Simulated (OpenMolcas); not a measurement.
**Multiconfigurational calculation, with input and output: Cr⁴⁺**

System: Cr⁴⁺, among 8 point charges of −1.6 e at 1.93 Å, cube (Oh), whose field is part of the energies.
Method: state-averaged CASSCF, active space 2 electrons in the shell 3d, basis ANO-RCC-VTZP, DKH2 scalar Hamiltonian, spin-orbit coupling by RASSI with atomic mean-field integrals (OpenMolcas).

## Summary

| quantity | value |
| --- | --- |
| outcome | converged |
| energy of the lowest spin-free term | −1060.05975 hartree |
| energy of the lowest spin-orbit level | −1060.06014 hartree |
| largest spread among components of a term | 0.0 cm⁻¹ |
| hardware | 1 thread of Arm Neoverse V1, 24 GiB of memory available, shared host |
| wall time | 5.4 s |

## Notes

Without dynamic correlation the splittings between terms come out too large, often by 20 to 50 %. To bear in mind: point charges lack covalency, field too small at true ligand charges.

## Input
```
&GATEWAY
Coord
1

Cr 0.0 0.0 0.0
Basis=ANO-RCC-VTZP
Group=XYZ
NoMove
AngMom=0.0 0.0 0.0
AMFI
XField
4 Angstrom 0
1.114286 1.114286 1.114286 -1.600000
1.114286 1.114286 -1.114286 -1.600000
1.114286 -1.114286 1.114286 -1.600000
1.114286 -1.114286 -1.114286 -1.600000
&SEWARD
&RASSCF
FileOrb=start.orb
Symmetry=1
Spin=3
nActEl=2 0 0
Inactive=3 6
Ras2=5 0
CIRoot=10 10 1
SDav=10
CIMx=300
Iter=120 100
PrWF=0.3
OrbListing=Nothing
MaxOrb=0
>>> COPY $Project.JobIph JOB001
&RASSCF
FileOrb=start.orb
Symmetry=1
Spin=1
nActEl=2 0 0
Inactive=3 6
Ras2=5 0
CIRoot=15 15 1
SDav=15
CIMx=300
Iter=120 100
PrWF=0.3
OrbListing=Nothing
MaxOrb=0
>>> COPY $Project.JobIph JOB002
&RASSI
NrOfJobIphs=2 10 15
1 2 3 4 5 6 7 8 9 10
1 2 3 4 5 6 7 8 9 10 11 12 13 14 15
IphNames
JOB001
JOB002
EJob
SpinOrbit
DIPRint=1.0
SOCoupling=1000.0
Subsets=2
Property=9
'ANGMOM' 1 'ANGMOM' 2 'ANGMOM' 3 'MLTPL  1' 1 'MLTPL  1' 2 'MLTPL  1' 3
'AMFI' 1 'AMFI' 2 'AMFI' 3
SOProperty=3
'ANGMOM' 1 'ANGMOM' 2 'ANGMOM' 3
```

The file start.orb holds starting orbitals from an earlier step. A driver script formed the levels outside the program, from RASSI's spin-orbit matrix and the active-space energies, averaged over the components of each term or state.

Launched with:
```bash
OMP_NUM_THREADS=1 MOLCAS_MEM=1689 MOLCAS_PROJECT=a pymolcas a.inp > a.log  # once for each step of the input, in one work folder
```

## Log (extracts)
```
--- SEWARD ---
Basis set label: CR.ANO-RCC...6S5P3D2F1G.

      Electronic valence basis set:
      ------------------
      Associated Effective Charge  24.000000 au
      Associated Actual Charge     24.000000 au
      Nuclear Model: Point charge

      Shell  nPrim  nBasis  Cartesian Spherical Contaminant
         s      21       6        X
         p      15       5        X
         d      10       3                 X
         f       6       2                 X
         g       4       1                 X
                  Relativistic Douglas-Kroll-Hess integrals:
                    - DKH order of Hamiltonian: 2
                    - DKH order of Properties : 0
                  Atomic mean-field integrals
--- RASSCF ---
Wave function specifications:
      -----------------------------

      Number of closed shell electrons          18
      Number of electrons in active shells       2
      Max number of holes in RAS1 space          0
      Max nr of electrons in RAS3 space          0
      Number of inactive orbitals                9
      Number of active orbitals                  5
      Number of secondary orbitals              45
      Spin quantum number                      1.0
      State symmetry                             1
Orbital specifications:
      -----------------------

      Symmetry species                           1   2
                                                ag  au
      Frozen orbitals                            0   0
      Inactive orbitals                          3   6
      Active orbitals                            5   0
      RAS1 orbitals                              0   0
      RAS2 orbitals                              5   0
      RAS3 orbitals                              0   0
      Secondary orbitals                        22  23
      Deleted orbitals                           0   0
      Number of basis functions                 30  29
      Number of CSFs                            10
      Number of root(s) required                10
      Iter CI   SX   CI       RASSCF       Energy    max ROT     max BLB   max BLB  Level Ln srch  Step   QN
          iter iter root      energy       change     param      element    value   shift minimum  type update
 Nr of preliminary CI iterations:   1
      Total energies have been shifted. Add                -1000.00 au
        1   1   10    0   -59.57231367    0.00E+00  -2.97E-01*   4  10 2 -5.95E-01*  0.00   0.00    SX    NO
        2   1   10    0   -60.00230979   -4.30E-01*  2.38E-02    5  11 2  1.75E-01*  0.18   0.00    SX    NO
        3   1    9    0   -60.01836712   -1.61E-02* -1.43E-02    6  12 2 -3.35E-02*  0.10   0.00    SX    NO
        4   1    8    0   -60.01939099   -1.02E-03*  6.03E-03    5  11 2  1.26E-02*  0.12   0.00    SX    NO
        5   1    8    0   -60.01949324   -1.02E-04* -1.99E-03    6  12 2 -3.72E-03*  0.12   0.75    QN   YES
        6   1    6    0   -60.01950663   -1.34E-05*  1.15E-04    1  10 2  7.68E-05   0.12   1.00    QN   YES
        7   1    5    0   -60.01950665   -2.14E-08*  2.97E-05    5  11 2  2.91E-05   0.12   0.79    QN   YES
        8   1    4    0   -60.01950665   -1.97E-09   1.25E-06    3  10 1  3.28E-06   0.12   1.01    QN   YES
      Convergence after  8 iterations
        9   1    4    0   -60.01950665   -4.09E-12   1.25E-06    3  10 1  3.68E-07   0.12   1.01    QN   YES
      Natural orbitals and occupation numbers for root  1
      sym 1:  -0.000000   0.000000   1.000000   0.000000   1.000000
      Natural orbitals and occupation numbers for root  2
      sym 1:  -0.000000   0.829194   0.829194   0.170806   0.170806
      Natural orbitals and occupation numbers for root  3
      sym 1:   0.000000   0.113073   0.113073   0.886927   0.886927
::    RASSCF root number  1 Total energy:  -1060.05974649
::    RASSCF root number  2 Total energy:  -1060.04783970
::    RASSCF root number  3 Total energy:  -1060.04783970
::    RASSCF root number  4 Total energy:  -1060.04783970
::    RASSCF root number  5 Total energy:  -1060.03848323
::    RASSCF root number  6 Total energy:  -1060.03848323
::    RASSCF root number  7 Total energy:  -1060.03848323
::    RASSCF root number  8 Total energy:  -1059.95878375
::    RASSCF root number  9 Total energy:  -1059.95878375
::    RASSCF root number 10 Total energy:  -1059.95878375
--- RASSCF ---
Wave function specifications:
      -----------------------------

      Number of closed shell electrons          18
      Number of electrons in active shells       2
      Max number of holes in RAS1 space          0
      Max nr of electrons in RAS3 space          0
      Number of inactive orbitals                9
      Number of active orbitals                  5
      Number of secondary orbitals              45
      Spin quantum number                      0.0
      State symmetry                             1
Orbital specifications:
      -----------------------

      Symmetry species                           1   2
                                                ag  au
      Frozen orbitals                            0   0
      Inactive orbitals                          3   6
      Active orbitals                            5   0
      RAS1 orbitals                              0   0
      RAS2 orbitals                              5   0
      RAS3 orbitals                              0   0
      Secondary orbitals                        22  23
      Deleted orbitals                           0   0
      Number of basis functions                 30  29
      Number of CSFs                            15
      Number of root(s) required                15
      Iter CI   SX   CI       RASSCF       Energy    max ROT     max BLB   max BLB  Level Ln srch  Step   QN
          iter iter root      energy       change     param      element    value   shift minimum  type update
 Nr of preliminary CI iterations:   1
      Total energies have been shifted. Add                -1000.00 au
        1   1    7    0   -59.93517783    0.00E+00   1.35E-02    7  15 1 -7.48E-03*  0.12   0.00    SX    NO
        2   1    8    0   -59.93568360   -5.06E-04*  3.35E-03    6  10 2 -7.31E-03*  0.11   0.00    SX    NO
        3   1    8    0   -59.93571794   -3.43E-05* -1.47E-03    6  10 2  1.56E-03*  0.11   0.00    SX    NO
        4   1    7    0   -59.93572167   -3.73E-06* -4.93E-04    6  10 2 -7.20E-04*  0.11   0.00    SX    NO
        5   1    7    0   -59.93572212   -4.56E-07* -1.36E-04    6  10 2  2.33E-04*  0.11   0.74    QN   YES
        6   1    4    0   -59.93572219   -6.60E-08*  1.52E-06    3  10 1 -4.20E-06   0.11   1.00    QN   YES
        7   1    3    0   -59.93572219   -1.77E-11  -2.06E-07    3  10 1 -8.06E-07   0.11   1.13    QN   YES
      Convergence after  7 iterations
        8   1    3    0   -59.93572219   -2.96E-12  -2.06E-07    3  10 1  5.47E-08   0.11   1.13    QN   YES
      Natural orbitals and occupation numbers for root  1
      sym 1:   0.054600   0.252243   0.810513   0.810513   0.072131
      Natural orbitals and occupation numbers for root  2
      sym 1:   0.198050   0.000406   0.810513   0.810513   0.180518
      Natural orbitals and occupation numbers for root  3
      sym 1:   0.573429   0.651466   0.339234   0.013729   0.422142
::    RASSCF root number  1 Total energy:  -1059.98063207
::    RASSCF root number  2 Total energy:  -1059.98063207
::    RASSCF root number  3 Total energy:  -1059.97140930
::    RASSCF root number  4 Total energy:  -1059.97140930
::    RASSCF root number  5 Total energy:  -1059.97140930
::    RASSCF root number  6 Total energy:  -1059.93935751
::    RASSCF root number  7 Total energy:  -1059.93586139
::    RASSCF root number  8 Total energy:  -1059.93586139
::    RASSCF root number  9 Total energy:  -1059.93586139
::    RASSCF root number 10 Total energy:  -1059.93061464
::    RASSCF root number 11 Total energy:  -1059.93061464
::    RASSCF root number 12 Total energy:  -1059.92797710
::    RASSCF root number 13 Total energy:  -1059.92797710
::    RASSCF root number 14 Total energy:  -1059.92797710
::    RASSCF root number 15 Total energy:  -1059.76823853
--- RASSI ---
SPIN-FREE ENERGIES:
  (Shifted by EMIN (a.u.) =      -1060.0597464879)

 SF State       Relative EMIN(au)   Rel lowest level(eV)    D:o, cm**(-1)      L_eff

     1             0.0000000000        0.0000000000              0.0000         3.0
     2             0.0119067834        0.3240000827           2613.2369         3.0
     3             0.0119067834        0.3240000827           2613.2369         3.0
     4             0.0119067834        0.3240000827           2613.2369         3.0
     5             0.0212632586        0.5786027422           4666.7458         3.0
     6             0.0212632586        0.5786027422           4666.7458         3.0
     7             0.0212632586        0.5786027422           4666.7458         3.0
    11             0.0791144206        2.1528130573          17363.6083         2.2
    12             0.0791144206        2.1528130573          17363.6083         2.2
    13             0.0883371846        2.4037772512          19387.7710         2.1
    14             0.0883371846        2.4037772512          19387.7710         2.1
    15             0.0883371846        2.4037772512          19387.7710         2.1
    10             0.1009627377        2.7473360517          22158.7596         1.0
     8             0.1009627377        2.7473360517          22158.7596         1.0
     9             0.1009627377        2.7473360517          22158.7596         1.0
    16             0.1203889760        3.2759509253          26422.3261         4.0
    17             0.1238850992        3.3710852852          27189.6365         4.0
    18             0.1238850992        3.3710852852          27189.6365         4.0
    19             0.1238850992        3.3710852852          27189.6365         4.0
    20             0.1291318478        3.5138565875          28341.1647         3.9
    21             0.1291318478        3.5138565875          28341.1647         3.9
    22             0.1317693864        3.5856276675          28920.0375         4.0
    23             0.1317693864        3.5856276675          28920.0375         4.0
    24             0.1317693864        3.5856276675          28920.0375         4.0
    25             0.2915079568        7.9323356051          63978.6013         0.1
     Dipole printing threshold changed to   1.00000000E+00
Eigenvalues of complex Hamiltonian:
   -----------------------------------
  (Shifted by EMIN (a.u.) =      -1060.0597464879)

 SO State       Relative EMIN(au)   Rel lowest level(eV)    D:o, cm**(-1)     J-value

     1            -0.0003971064        0.0000000000              0.0000         2.4
     2            -0.0003971064        0.0000000000              0.0000         2.4
     3            -0.0003971064        0.0000000000              0.0000         2.4
     4             0.0111609733        0.3145113714           2536.7053         2.4
     5             0.0115032449        0.3238250581           2611.8252         2.2
     6             0.0115032449        0.3238250581           2611.8252         2.3
     7             0.0116298155        0.3272692182           2639.6043         2.5
     8             0.0116298155        0.3272692182           2639.6043         2.5
     9             0.0116298155        0.3272692182           2639.6043         2.6
    10             0.0120756262        0.3394003442           2737.4484         2.5
    11             0.0120756262        0.3394003442           2737.4484         2.5
    12             0.0120756262        0.3394003442           2737.4484         2.7
    13             0.0203798949        0.5653710073           4560.0247         2.4
    14             0.0203798949        0.5653710073           4560.0247         2.4
    15             0.0203798949        0.5653710073           4560.0247         2.4
    16             0.0208291343        0.5775954342           4658.6214         2.8
    17             0.0208291343        0.5775954342           4658.6214         2.5
    18             0.0225522792        0.6244845971           5036.8080         2.2
    19             0.0225522792        0.6244845971           5036.8080         3.3
    20             0.0225522792        0.6244845971           5036.8080         3.3
    21             0.0234518049        0.6489619371           5234.2310         3.2
    22             0.0790278896        2.1612642455          17431.7717         1.9
    23             0.0790278896        2.1612642455          17431.7717         1.5
    24             0.0880501574        2.4067726587          19411.9306         1.8
    25             0.0880501574        2.4067726587          19411.9306         1.7
    26             0.0880501574        2.4067726587          19411.9306         1.3
    27             0.0994290158        2.7164071702          21909.3014         0.1
    28             0.1002297071        2.7381950903          22085.0328         0.7
    29             0.1002297071        2.7381950903          22085.0328         0.8
    30             0.1002297071        2.7381950903          22085.0328         0.9
    31             0.1018564278        2.7824604158          22442.0567         2.0
    32             0.1018564278        2.7824604158          22442.0567         1.0
    33             0.1020403191        2.7874643525          22482.4162         1.8
    34             0.1020403191        2.7874643525          22482.4162         1.7
    35             0.1020403191        2.7874643525          22482.4162         1.2
    36             0.1204131265        3.2874139117          26514.7813         3.2
    37             0.1239060766        3.3824619254          27281.3953         3.3
    38             0.1239060766        3.3824619254          27281.3953         2.9
    39             0.1239060766        3.3824619254          27281.3953         3.4
    40             0.1291623515        3.5254924518          28435.0143         2.9
    41             0.1291623515        3.5254924518          28435.0143         3.3
Weights of the five most important spin-orbit-free states for each spin-orbit state.

 SO State  Total energy (au)           Spin-free states, spin, and weights
 -------------------------------------------------------------------------------------------------------
    1        -0.000397       1 1.0  0.9687    2 1.0  0.0116    4 1.0  0.0109    3 1.0  0.0083   14 0.0  0.0001
    2        -0.000397       1 1.0  0.9687    3 1.0  0.0152    4 1.0  0.0090    2 1.0  0.0066   13 0.0  0.0001
    3        -0.000397       1 1.0  0.9687    2 1.0  0.0126    4 1.0  0.0109    3 1.0  0.0073   15 0.0  0.0002
    4         0.011161       4 1.0  0.3333    3 1.0  0.3333    2 1.0  0.3333    7 1.0  0.0000    5 1.0  0.0000
    5         0.011503       4 1.0  0.5425    2 1.0  0.2712    3 1.0  0.1070    7 1.0  0.0330    6 1.0  0.0270
    6         0.011503       3 1.0  0.5068    2 1.0  0.3426    4 1.0  0.0712    5 1.0  0.0338    6 1.0  0.0253
    7         0.011630       4 1.0  0.4701    2 1.0  0.4666    1 1.0  0.0308    6 1.0  0.0120    5 1.0  0.0088
    8         0.011630       3 1.0  0.4671    4 1.0  0.4617    1 1.0  0.0308    2 1.0  0.0128    7 1.0  0.0122
    9         0.011630       3 1.0  0.4696    2 1.0  0.4623    1 1.0  0.0308    6 1.0  0.0111    4 1.0  0.0097
   10         0.012076       4 1.0  0.4863    2 1.0  0.2511    3 1.0  0.2438    5 1.0  0.0069    7 1.0  0.0061
   11         0.012076       4 1.0  0.4761    2 1.0  0.2593    3 1.0  0.2458    5 1.0  0.0073    7 1.0  0.0065
   12         0.012076       3 1.0  0.4916    2 1.0  0.4708    4 1.0  0.0188    6 1.0  0.0081    7 1.0  0.0062
```

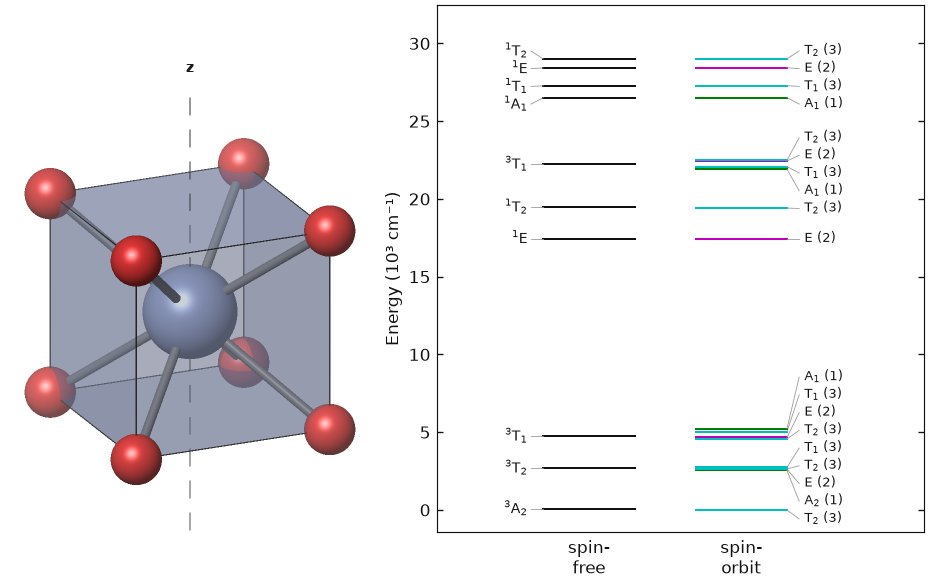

**Figure 1.** Cr⁴⁺ (3d²) among 8 point charges of −1.6 e at 1.93 Å, arranged as: cube (Oh), with its levels. Labels give the representation in O, Td, D4 or D3 as the site allows (double group for half-integer spin) where it could be assigned and, in brackets, the degeneracy; spin-free states, where drawn, share the zero of the spin-orbit levels. The ground level is T₂, 3-fold degenerate, 100 % from states of spin multiplicity 3. The next level lies at 2,540 cm⁻¹ (A₂). The lowest spin-free state is ³A₂, from the free-ion F term; of the same spin there follow at 2,610 cm⁻¹ (³T₂), 4,670 cm⁻¹ (³T₁) and 22,200 cm⁻¹ (³T₁) above it. A ligand-field fit to the spin-free states gives |10Dq| = 2,660 cm⁻¹, B = 1,260 and C = 4,740 cm⁻¹ (rms misfit 30 cm⁻¹).
